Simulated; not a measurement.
# Sr2V: from a guess to a relaxed structure, part 3 of 3

Aim: relax a trial structure of Sr2V and see where it ends.

DFT PBE, scalar-relativistic, plane waves, PAW.

## Step 4: Full relaxation

The end of the coarse run is made exact in the group found at a tolerance of 0.06 Å and reduced to its primitive cell.

The input, input.yaml:

```yaml
crystal:
  lattice:
    - [3.9235135817, 0.0, 0.0]
    - [0.0, 3.9235135817, 0.0]
    - [0.0, 0.0, 8.1208659281]
  atoms:
    - { symbol: Sr, position: [0.5, 0.5, 0.7536605439], spin: 0.16 }
    - { symbol: Sr, position: [0.5, 0.5, 0.2463394561], spin: 0.16 }
    - { symbol: V, position: [0.0, 0.0, 0.0], spin: 3.75 }
basis:
  ecutwfc: 420
kpoints:
  mp_grid: { grid: [12, 12, 6] }
hamiltonian:
  xc: pbe
scf:
  occupations: { method: gaussian, width: 0.1 }
output:
  forces: true
  stress: true
  eigenvalues: true
  populations: true
magnetization:
  spin_polarized: true
relax:
  adjacent_minimum: "off"
  f_tol: 0.01
  max_steps: 80
  cell: { stress_tol: 0.05 }
```

The run is started by

```
> dft run input.yaml --threads 1 --pin off --max-ram 2560MiB --backend cpu --events-out ev --progress --plain --runs-dir out
```

Log:

```text
Warning: where an SCF of this run starts from atoms to list the orders of its open shells, V (site 2, from 0) starts with 3.00 μB on its 3d shell, in the place of the 3.75 μB that the deck gives it: its open shells can hold no more by Hund's first rule. To start from spheres of the given moment, type scf.initial_density.shell_occupations: []
Warning: RAYON_NUM_THREADS=1 ignored (pool sized by the plan → 1); use --threads N
Engine: dft, aarch64-unknown-linux-gnu
Pseudopotentials: kind: paw
Pseudopotential: Sr, paw, valence charge 10, recommended cutoff 420 eV (normal), Sr.paw
Pseudopotential: V, paw, valence charge 13, recommended cutoff 420 eV (normal), V.paw
Functional definition: PBE
  parameter kappa = 0.804
  parameter beta = 0.06672455060314922
  exchange = pbe_x(kappa = kappa, mu = beta*pi^2/3)
  correlation = pbe_c(beta = beta)
Crystal: 3 atoms, lattice volume = 125.012 Å³
Basis set: ecut = 420 eV, 2443 PW (Γ), exchange–correlation on 54×54×120 points (8 copies of the dense FFT grid, shifted against one another)
Bands: 23, of which v1, the nominal top of the filled ones, is band 17 counted from 1 (16 counted from 0)
Symmetry: 16 space group operations
Space group: P4/mmm (ITA 123), of the structure as read, at distance tolerance 5.0e-5 Å
Magnetic group: BNS 123.339 (UNI 999), of the structure as read, at distance tolerance 5.0e-5 Å
k-points: 112 of 864
Non-local potential: Sr, projectors of the file, l = 0: 3, l = 1: 2, l = 2: 2
Non-local potential: V, projectors of the file, l = 0: 3, l = 1: 2, l = 2: 3, l = 3: 1
PAW form: soft (Blöchl's): semilocal exchange-correlation on the pseudo side does not see the compensation charge
PAW one-centre angular grid: Sr, 110 points (default); XC on 64 Gauss nodes
PAW one-centre angular grid: V, 590 points (default); XC on 64 Gauss nodes
Initial density: superposition of atomic densities (chi_scale 0.1, normalization cell, long waves kept (reshape's long-wave potential 0.05 eV rms))
Starting moments: Σ|m| = 4.07 μB on 3 of 3 sites
Initial wavefunctions: pseudopotential atomic-orbital guess
Functional: x = pbe(κ = 0.804, μ = 0.2195149727645171), c = pbe(β = 0.06672455060314922)
SCF iter   1: F=—  HF=-9998.378523 eV  |F-HF|=—  |Δ(HF+E_count)|=         —  Δρ=1.45e-2 (↑1.45e-2 ↓9.01e-3)  dr2=1.78e0  dr2_m=9.12e-2  M=3.418 μB ∫|m|=3.463 μB  β_m=0.30  ethr=3.10e-3  ⟨swp⟩=7.5  Hψ=28230  notcnv=0
Mixer restart at iter 1: flushing history
preconditioner: auto → Kerker (q_TF=auto, 2.185 Å⁻¹)  [metal: Δε(μ)=0.000 eV  Ē_g=2.636 eV  σ=0.100 eV  W_gap=0.00  n_scr=16 (ndim 8)  ℏωp=10.0 eV  f_vac=0.000  D(μ)=7.18/eV (n_scr^D=60)]
spin=Collinear: Kerker preconditioning applied to the charge; magnetization (m = ρ↑ − ρ↓) channel mixes plain (no charge-response kernel on spin).
SCF iter   2: F=—  HF=-9998.379921 eV  |F-HF|=—  |Δ(HF+E_count)|=   1.40e-3  Δρ=1.07e-2 (↑1.07e-2 ↓6.72e-3)  dr2=1.45e0  dr2_m=3.99e-2  M=3.614 μB ∫|m|=3.657 μB  β_m=0.65  ethr=3.10e-3  ⟨swp⟩=1.6  Hψ=7363  notcnv=0  defer=177
SCF iter   3: F=—  HF=-9998.601590 eV  |F-HF|=—  |Δ(HF+E_count)|=   2.22e-1  Δρ=5.00e-3 (↑5.00e-3 ↓3.61e-3)  dr2=2.87e-1  dr2_m=1.01e-2  M=4.248 μB ∫|m|=4.294 μB  β_m=0.69  ethr=3.10e-3  ⟨swp⟩=3.0  Hψ=7853  notcnv=0  defer=285
SCF iter   4: F=—  HF=-9998.609339 eV  |F-HF|=—  |Δ(HF+E_count)|=         —  Δρ=3.75e-3 (↑3.75e-3 ↓2.76e-3)  dr2=1.37e-2  dr2_m=1.08e-2  M=4.637 μB ∫|m|=4.696 μB  β_m=0.69  ethr=8.70e-4  ⟨swp⟩=2.9  Hψ=8669  notcnv=0  defer=206
Mixer restart at iter 4: flushing history
SCF iter   5: F=—  HF=-9998.611087 eV  |F-HF|=—  |Δ(HF+E_count)|=   1.75e-3  Δρ=2.59e-3 (↑2.59e-3 ↓1.27e-3)  dr2=1.90e-2  dr2_m=1.44e-3  M=4.659 μB ∫|m|=4.727 μB  β_m=0.66  ethr=4.14e-5  ⟨swp⟩=2.1  Hψ=7077  notcnv=0  defer=193
SCF iter   6: F=—  HF=-9998.621657 eV  |F-HF|=—  |Δ(HF+E_count)|=   1.06e-2  Δρ=8.46e-4 (↑6.57e-4 ↓8.46e-4)  dr2=4.18e-3  dr2_m=4.18e-4  M=4.680 μB ∫|m|=4.753 μB  β_m=0.81  ethr=4.14e-5  ⟨swp⟩=2.0  Hψ=9567  notcnv=0  defer=194
SCF iter   7: F=—  HF=-9998.623662 eV  |F-HF|=—  |Δ(HF+E_count)|=   2.00e-3  Δρ=6.67e-4 (↑6.67e-4 ↓3.08e-4)  dr2=3.05e-3  dr2_m=9.02e-5  M=4.695 μB ∫|m|=4.778 μB  β_m=0.90  ethr=1.27e-5  ⟨swp⟩=2.0  Hψ=5873  notcnv=0  defer=193
SCF iter   8: F=—  HF=-9998.623847 eV  |F-HF|=—  |Δ(HF+E_count)|=   1.85e-4  Δρ=5.41e-4 (↑5.41e-4 ↓8.84e-5)  dr2=6.05e-4  dr2_m=6.82e-5  M=4.708 μB ∫|m|=4.803 μB  β_m=0.95  ethr=9.25e-6  ⟨swp⟩=2.0  Hψ=6187  notcnv=0  defer=193
SCF iter   9: F=—  HF=-9998.623923 eV  |F-HF|=—  |Δ(HF+E_count)|=   7.62e-5  Δρ=4.41e-5 (↑4.41e-5 ↓3.12e-5)  dr2=1.04e-5  dr2_m=8.77e-7  M=4.706 μB ∫|m|=4.803 μB  β_m=0.98  ethr=1.83e-6  ⟨swp⟩=2.0  Hψ=6261  notcnv=0  defer=193
SCF iter  10: F=—  HF=-9998.623936 eV  |F-HF|=—  |Δ(HF+E_count)|=   1.35e-5  Δρ=2.44e-5 (↑2.44e-5 ↓1.69e-5)  dr2=3.08e-6  dr2_m=2.80e-7  M=4.706 μB ∫|m|=4.806 μB  β_m=0.99  ethr=3.14e-8  ⟨swp⟩=2.5  Hψ=7843  notcnv=0  defer=193
SCF iter  11: F=—  HF=-9998.623940 eV  |F-HF|=—  |Δ(HF+E_count)|=   3.65e-6  Δρ=9.04e-6 (↑9.04e-6 ↓6.03e-6)  dr2=1.53e-7  dr2_m=4.89e-8  M=4.707 μB ∫|m|=4.808 μB  β_m=0.99  ethr=9.33e-9  ⟨swp⟩=2.2  Hψ=6923  notcnv=0  defer=193
SCF iter  12: F=—  HF=-9998.623941 eV  |F-HF|=—  |Δ(HF+E_count)|=   5.70e-7  Δρ=1.84e-6 (↑1.68e-6 ↓1.84e-6)  dr2=3.87e-9  dr2_m=2.82e-9  M=4.707 μB ∫|m|=4.808 μB  β_m=1.00  ethr=4.64e-10  ⟨swp⟩=3.1  Hψ=8316  notcnv=0  defer=193
iter 13 did not close the SCF: its close was put off until two iterations running show no level that it waits for move by more than its bar (scf_convergence_deferred on its scf_iter line)
SCF iter  13: F=-9998.623941 eV  HF=-9998.623941 eV  |F-HF|=3.48e-9  |Δ(HF+E_count)|=   5.75e-8  Δρ=1.02e-6 (↑1.02e-6 ↓8.57e-7)  dr2=2.70e-9  dr2_m=7.01e-10  M=4.707 μB ∫|m|=4.809 μB  β_m=1.00  ethr=1.17e-11  ⟨swp⟩=6.5  Hψ=23852  notcnv=0
iter 14 did not close the SCF: its close was put off until two iterations running show no level that it waits for move by more than its bar (scf_convergence_deferred on its scf_iter line)
SCF iter  14: F=-9998.623941 eV  HF=-9998.623941 eV  |F-HF|=8.75e-10  |Δ(HF+E_count)|=   1.48e-8  Δρ=3.40e-7 (↑3.02e-7 ↓3.40e-7)  dr2=1.28e-10  dr2_m=1.01e-10  M=4.707 μB ∫|m|=4.809 μB  β_m=1.00  ethr=8.18e-12  ⟨swp⟩=1.4  Hψ=14303  notcnv=0
SCF iter  15: F=-9998.623941 eV  HF=-9998.623941 eV  |F-HF|=1.24e-10  |Δ(HF+E_count)|=   2.62e-9  Δρ=1.55e-7 (↑1.16e-7 ↓1.55e-7)  dr2=6.35e-11  dr2_m=1.68e-11  M=4.707 μB ∫|m|=4.809 μB  ethr=1.00e-12  ⟨swp⟩=1.0  Hψ=14441  notcnv=0
SCF 1 converged in 15 iterations: F = -9998.623941 eV  dr2 = 6.35e-11
relax step   1: F+E_penalty+E_count = -9998.62394066 eV  Δ(F+E_penalty+E_count) = +0.000e0 eV  max|allowed force component| = 1.169e-2 eV/Å  Δτ_max = 0.0000 Å  P = +0.100 GPa  Ω = 125.012 Å³  (15 SCF iters, dr2 threshold 1.00e-7 eV, accepted)
[... 17 lines left out ...]
relax step   2: F+E_penalty+E_count = -9998.62510294 eV  Δ(F+E_penalty+E_count) = -1.162e-3 eV  max|allowed force component| = 2.056e-3 eV/Å  Δτ_max = 0.0099 Å  P = +0.062 GPa  Ω = 125.727 Å³  energy of the carried Pulay correction = -3.830e-5 eV  (8 SCF iters, dr2 threshold 2.25e-7 eV, accepted)
[... 13 lines left out ...]
relax step   3: F+E_penalty+E_count = -9998.62547335 eV  Δ(F+E_penalty+E_count) = -3.704e-4 eV  max|allowed force component| = 6.345e-3 eV/Å  Δτ_max = 0.0037 Å  P = -0.014 GPa  Ω = 126.426 Å³  energy of the carried Pulay correction = -7.558e-5 eV  (8 SCF iters, dr2 threshold 7.47e-8 eV, accepted)
[... 15 lines left out ...]
relax step   4: F+E_penalty+E_count = -9998.62554812 eV  Δ(F+E_penalty+E_count) = -7.477e-5 eV  max|allowed force component| = 6.367e-3 eV/Å  Δτ_max = 0.0000 Å  P = -0.013 GPa  Ω = 126.426 Å³  stress off target by 2.25e-2 GPa  SCF on the basis re-selected at this cell (its energy is not comparable with the rows above)  (10 SCF iters)
basis re-selected at this cell: Δ(F+E_penalty+E_count) = -7.477e-5 eV, ΔP = +0.000 GPa vs the last step (what re-selecting the basis moved, of the pressure what is left beyond the Pulay correction that the steps carried, after the strain that the cell walked since its last selection, with what the two solves' SCF thresholds leave and, on support functions, any second-order correction that the steps lacked; it is no measure of the basis error at this ecutwfc). This SCF's stress stands 2.25e-2 GPa from its target on what of the cell is left free (relax.cell.stress_tol is 5.00e-2 GPa) and its largest allowed force component is 6.37e-3 eV/Å (relax.f_tol is 1.00e-2 eV/Å): within both
SCF converged after 10 iterations
Magnetization: 4.7427 μB (18.8713 up, 14.1287 down)
Absolute magnetization: 4.8251 μB (∫|ρ↑−ρ↓|, with the PAW one-centre terms)
Spin contamination: 0.0962 ħ² per cell (⟨S²⟩ above its minimum at these occupations)
Per-site moments (μB) at R_I (Å): [(0.16746852166005588, 1.413071717865895), (0.16746852166005582, 1.413071717865895), (3.422407479779643, 1.413071717865895)]
Free energy (F): -9998.625548 eV
Harris-Foulkes:  -9998.625548 eV  (|F-HF|=7.28e-12)
Internal energy: -9998.612568 eV  (E = F + TS)
E sigma→0 (E₀):  -9998.619058 eV
Entropy (-TS):   -0.012980 eV (-4.327 meV/atom)
Fermi energy:    5.874438 eV
--- Per-component energies (eV) ---
  E_band       = -525.712505
  E_kinetic    = 818.496199
  E_local      = -3659.705260  (includes V_loc(G=0)·N_el)
  E_nonlocal   = 366.957971
  E_hartree    = 1357.856033
  E_xc         = -471.240475
  E_vxc        = -481.669389  (∫ρ·V_xc dr)
  E_paw        = -6506.528907  (= ΣΔE_a)
  E_vpaw       = -285.504531  (= ΣTr[D̂ρ^β])
  E_aug_tail   = 0.000270  (compensation charges beyond the density's cutoff)
  E_ewald      = -1904.448399
  E_smearing   = -0.012980  (= −TS)
  E_closure    = -0.000000  (closes the sum)
  Σ components = -9998.625548   (vs F -9998.625548, Δ=0.00e0)
--- Forces (eV/Å), atoms counted from 1 ---
  atom   1  Sr     0.00000000     0.00000000     0.00636743
  atom   2  Sr    -0.00000000    -0.00000000    -0.00636743
  atom   3  V      0.00000000    -0.00000000     0.00000000
  max |Σ_I F_I| component: 2.47e-31 eV/Å
--- Stress (GPa, compression-positive) ---
       -0.008702       0.000000       0.000000
        0.000000      -0.008702       0.000000
        0.000000       0.000000      -0.022473
  P = ⅓ Tr σ = -0.0133 GPa (-0.133 kbar)
--- Band table (eV; the first three rows and the last of 224) ---
  k-point 0 ↑: bands = ["-58.7971", "-32.6904", "-32.6904", "-32.6634", "-30.1646", "-30.1552", "-12.2947", "-12.1206", "-12.0794", "-12.0794", "-12.0666", "-12.0666", "1.4300", "3.9151", "4.3886", "4.7266", "5.5084", "5.5507", "5.5507", "5.6827", "7.3817", "7.7563", "7.9438"]
  k-point 1 ↑: bands = ["-58.7971", "-32.6904", "-32.6904", "-32.6634", "-30.1640", "-30.1557", "-12.2841", "-12.1317", "-12.0786", "-12.0786", "-12.0674", "-12.0674", "1.4743", "3.6368", "4.5409", "4.7293", "5.5502", "5.5502", "5.6828", "5.6951", "7.3216", "7.8184", "7.9266"]
  k-point 2 ↑: bands = ["-58.7971", "-32.6904", "-32.6904", "-32.6634", "-30.1626", "-30.1572", "-12.2558", "-12.1611", "-12.0764", "-12.0764", "-12.0696", "-12.0696", "1.5763", "3.2699", "4.6558", "4.7348", "5.5490", "5.5490", "5.6829", "6.0940", "7.2327", "7.8573", "7.9115"]
  k-point 111 ↓: bands = ["-55.9396", "-30.0580", "-30.0561", "-29.8978", "-29.8978", "-29.7501", "-12.1943", "-12.1943", "-12.1925", "-12.1925", "-12.0926", "-12.0637", "5.5802", "6.1364", "6.4457", "6.7132", "6.7132", "7.1016", "7.1016", "7.7534", "7.7534", "8.1654", "8.6531"]
--- Relaxed structure (3 steps of the walk, 3 accepted, 1 SCFs on fresh bases) ---
  F+E_penalty+E_count = -9998.62554812 eV   max|allowed force component| = 6.367e-3 eV/Å   (the final SCF, on the basis selected at the relaxed cell)
  cell:  # Å, volume = 126.4261 Å³
    - [3.920893499124973, -1.0956439176325753e-33, -9.067397939028208e-34]
    - [-1.0956439176325753e-33, 3.920893499124973, -2.493534433232757e-33]
    - [-1.876764829438244e-33, -5.161103280955171e-33, 8.223685807218995]
  atoms:
    - { symbol: Sr, position: [0.5, 0.5, 0.7553383373477759] }
    - { symbol: Sr, position: [0.5, 0.5, 0.24466166265222408] }
    - { symbol: V, position: [1.0175298740326793e-34, -6.135858536880478e-36, 7.120437201876376e-20] }
--- Löwdin populations: 3 sites ---
  site symbol       q [e]    m [muB]
     0     Sr      9.1655     0.0293
     1     Sr      9.1655     0.0293
     2      V     13.3704     3.8748
  spilling = 0.039351 (of n_electrons = 33.000000)
```

It took 2.9 min on 1 thread of Arm Neoverse V2, shared host; peak memory 0.73 GiB.

Relaxation path:

```csv
step,E - E(step 1) (eV/cell),largest force component (eV/Å),pressure (GPa),volume (Å³)
1,0.0000,0.0117,0.10,125.01
2,-0.0012,0.0021,0.06,125.73
3,-0.0015,0.0063,-0.01,126.43
4,-0.0016,0.0064,-0.01,126.43
```

Step 1 is the start. Step 4 repeats the geometry before it on a plane-wave basis chosen anew for that cell, so its energy need not be comparable with the rows above.

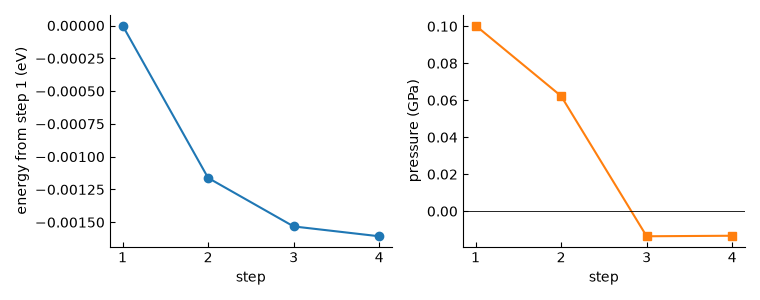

Energy and pressure along the relaxation.

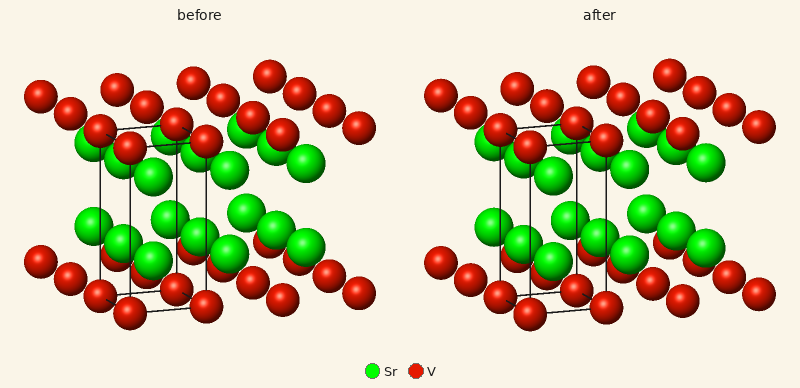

Before and after, at one scale.

|  | before | after | change |
| --- | --- | --- | --- |
| a (Å) | 3.924 | 3.921 | -0.1 % |
| b (Å) | 3.924 | 3.921 | -0.1 % |
| c (Å) | 8.121 | 8.224 | +1.3 % |
| volume (Å³/atom) | 41.67 | 42.14 | +1.1 % |
| shortest distance (Å) | 3.420 | 3.426 | +0.2 % |
| space group (0.01 Å) | P4/mmm | P4/mmm | same |

The run keeps the 16 symmetry operations of the start, so it could not have lowered the symmetry.

Site by site:

| atom | moment in the atom's sphere (μB) | Löwdin electrons |
| --- | --- | --- |
| Sr1 | 0.17 | 9.17 |
| Sr2 | 0.17 | 9.17 |
| V3 | 3.42 | 13.37 |

The Löwdin counts miss 1.30 of the 33 electrons, which the atomic orbitals do not span, so they are no charges.

## Step 5: Changing settings: pseudopotentials.kind paw, pseudopotentials.source jth, preconditioner ldos, chi_scale 0.1

The input, input.yaml:

```yaml
crystal:
  lattice:
    - [3.9208934991, 0.0, 0.0]
    - [0.0, 3.9208934991, 0.0]
    - [0.0, 0.0, 8.2236858072]
  atoms:
    - { symbol: Sr, position: [0.5, 0.5, 0.7553383373], spin: 0.16 }
    - { symbol: Sr, position: [0.5, 0.5, 0.2446616627], spin: 0.16 }
    - { symbol: V, position: [0.0, 0.0, 0.0], spin: 3.75 }
basis:
  ecutwfc: 420
kpoints:
  mp_grid: { grid: [12, 12, 6] }
hamiltonian:
  xc: pbe
  pseudopotentials: { kind: paw, source: jth }
scf:
  occupations: { method: gaussian, width: 0.1 }
  mixing: { preconditioner: ldos }
  initial_density: { chi_scale: 0.1 }
output:
  forces: true
  eigenvalues: true
  stress: true
magnetization:
  spin_polarized: true
```

The run is started by

```
> dft run input.yaml --threads 1 --pin off --max-ram 2560MiB --backend cpu --events-out ev --progress --plain --runs-dir out
```

Log, shortened:

```text
Warning: basis.ecutwfc = 420 eV is below the records' recommended 1410 eV, and the density's cutoff is lower with it unless basis.ecutrho_ratio is high enough to keep the records' density cutoff: compare with a run at a higher cutoff
Warning: <dir> the checks of this Sr dataset prove no rule for summing its radial tables, as where they were carried onto another mesh than they were made on, and Gregory's rule is taken, under which a leading mesh point left out moves its sums only by what lay on the interval it spanned. [...]
Warning: <dir> the checks of this V dataset prove no rule for summing its radial tables, as where they were carried onto another mesh than they were made on, and Gregory's rule is taken, under which a leading mesh point left out moves its sums only by what lay on the interval it spanned. [...]
Warning: where an SCF of this run starts from atoms to list the orders of its open shells, V (site 2, from 0) starts with 3.00 μB on its 3d shell, in the place of the 3.75 μB that the deck gives it: its open shells can hold no more by Hund's first rule. To start from spheres of the given [...]
Warning: RAYON_NUM_THREADS=1 ignored (pool sized by the plan → 1); use --threads N
[...]
SCF converged after 11 iterations
Magnetization: 4.7447 μB (18.8723 up, 14.1277 down)
Absolute magnetization: 4.8270 μB (∫|ρ↑−ρ↓|, with the PAW one-centre terms)
Spin contamination: 0.0962 ħ² per cell (⟨S²⟩ above its minimum at these occupations)
Per-site moments (μB) at R_I (Å): [(0.1675222661366551, 1.4130717179540637), (0.16752226613665475, 1.4130717179540637), (3.422936281697061, 1.4130717179540637)]
Free energy (F): -9991.488198 eV
[...]
E sigma→0 (E₀):  -9991.481709 eV
Entropy (-TS):   -0.012978 eV (-4.326 meV/atom)
Fermi energy:    5.913326 eV
[...]
--- Forces (eV/Å), atoms counted from 1 ---
  atom   1  Sr    -0.00000000     0.00000000     0.00568843
  atom   2  Sr     0.00000000     0.00000000    -0.00568843
  atom   3  V      0.00000000     0.00000000     0.00000000
[...]
--- Stress (GPa, compression-positive) ---
       -0.009578       0.000000       0.000000
        0.000000      -0.009578       0.000000
        0.000000       0.000000      -0.021644
  P = ⅓ Tr σ = -0.0136 GPa (-0.136 kbar)
--- Band table (eV; the first three rows and the last of 224) ---
[... band rows left out ...]
[...]
```

Run time: 37 s. Hardware: 1 thread of Arm Neoverse V2, shared host; peak memory 0.68 GiB.

| run | ending | energy change | pressure (GPa) | gap (eV) | abs. moment (μB) | force (eV/Å) | cycles | time |
| --- | --- | --- | --- | --- | --- | --- | --- | --- |
| step 4 | converged | - | 0.0 | 0.00 | 4.83 | 0.01 | - | 2.9 min |
| variant | converged | not comparable | 0.0 | 0.00 | 4.83 | 0.01 | 11 | 37 s |

A change of potentials puts the total energy on another scale; pressure, gap, moments and forces, where computed, barely move. The cutoff is far under what these potentials recommend, so these values carry a basis error that can be large.

## Step 6: Results

The summary covers parts 1 to 3. Changes of volume or cell count from the first structure of part 1.

| quantity | value |
| --- | --- |
| symmetry at the end (tolerance 0.05 Å) | space group P4/mmm (No. 123) |
| conventional cell | a = 3.921 Å, b = 3.921 Å, c = 8.224 Å, α = 90.00°, β = 90.00°, γ = 90.00° |
| volume | 42.14 Å³/atom |
| energy over the elements | +0.75 eV/atom |
| gap on the mesh | none (metal) |
| total moment | 4.74 μB/cell |

**Reading.** The space group P4/mmm (No. 123) is kept, and the volume per atom grows by 92.9 % from the first guess. With a positive formation energy it can't be a ground state. No finished test with a distortion of lower symmetry is shown, so the end may be a saddle point. Other magnetic orders were not searched.
